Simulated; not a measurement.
CdCl2 (model structure): absorbance of the free sheet against photon energy.

Level of theory: DFT, PBE, plane-wave PAW, default files, scalar-relativistic, independent-particle optical response without local fields. Run with response mesh 14×14×1, line width 0.15 eV, cutoff 420 eV, fixed occupations, geometry relaxed. Values taken over the cell's volume include its vacuum. Excitons and phonon-assisted transitions are missing, and so are local fields; PBE gaps are as a rule too small, which pulls the onset down and the polarisability up.

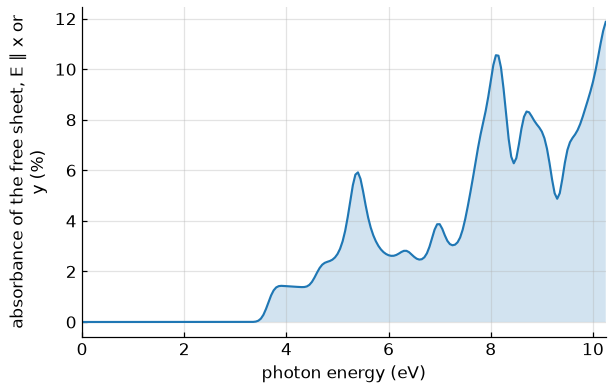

Absorbance of the free sheet, E ∥ x or y against photon energy.

Question: Read off the main features.

Light drives vertical transitions, so the absorption sets in only above the least direct gap, 3.65 eV, apart from the broadening. Distinct peaks of the absorbance of the free sheet, E ∥ x or y stand at 5.40, 8.10 and 8.70 eV; the one at 8.1 eV is strongest. The curve stands higher still at 10.2 eV, with no distinct peak there. It passes 3 % of its top at 3.6 eV.

The absorbance of the free sheet, E ∥ x or y has structure finer than the step of the table below, so its rows give means over 1 eV, whole bins alone (the curve runs from 0 to 10.2 eV). Peaks (eV: height): 5.4: 5.92, 8.1: 10.6, 8.7: 8.32.

Table of absorbance of the free sheet, E ∥ x or y by photon energy; means over each step:

```
photon energy (eV)  absorbance of the free sheet, E ∥ x or y (%)
                 2                                             0
                 3                                       0.00695
                 4                                          1.22
                 5                                          3.39
                 6                                          3.07
                 7                                          3.17
                 8                                          7.74
                 9                                          6.91
```

Run time: 23 s on 4 threads of Arm Neoverse V2, shared host (SCF and optical response, PBE, CdCl2, 3 atoms, k-mesh 6×6×1, cutoff 420 eV, dense mesh 14×14×1).

[Logs are printed without paths, hosts, clocks, repeated set-up lines and the standing remarks that a program may print on its own settings, such as how far it seeks lower states.]

[Hosts, paths, dates, database ids (printed as entryN), source tags and the programs' standing remarks are cut or masked in the printed files.]
